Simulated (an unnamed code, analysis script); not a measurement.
# Holding the magnetic moment of BaMn₂P₂

BaMn₂P₂, tetragonal, space group I4/mmm (No. 139), with a = 4.037 Å and c = 13.061 Å. The total spin moment was held at a series of values (the cell holds 5 atoms), computed with PBE in the unnamed code (a plane-wave cutoff of 420 eV and 13 × 13 × 13 k-points). The second plot shows the slope dE/dM, which is the magnetic field needed to hold each moment (1 meV/μB is 17.3 T). Energies count from the state without a moment.

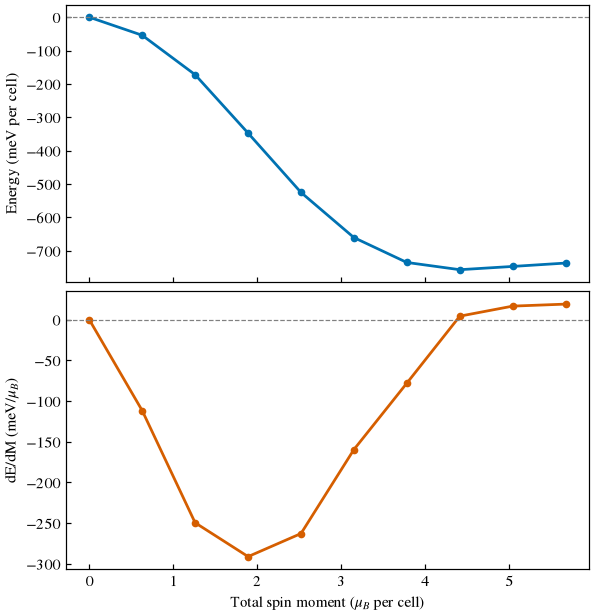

The curve falls from the start: without spin the crystal is unstable towards a moment, as by Stoner's criterion. A run with a free moment settles at 4.36 μB per cell, where the slope vanishes. The lowest point of the curve is 756 meV below the state without spin. Holding 5.67 μB would take about 330 T. Only uniform moments are compared here, while the real crystal is an antiferromagnet below about 795 K (arXiv:2402.06432).

Wall times in the study that this comes from, which may hold more runs than are used here (unnamed code, BaMn2P2, 5 atoms, k-mesh 13×13×13, cutoff 420 eV), on shared hosts:

| run | level | hardware | runs | wall time |
| --- | --- | --- | --- | --- |
| SCF, from a saved state | PBE, spin-polarised | 2 threads of Arm Neoverse V2 | 1 | 41 s |
| SCF | PBE | 1 thread of Arm Neoverse V2 | 2 | 29 to 30 s each |
| SCF | PBE, spin-polarised | 1 thread of Arm Neoverse V2 | 13 | 1.7 to 5.5 min each |

Each time is that of one step. Some steps read the files of earlier runs, which need not all be listed here.
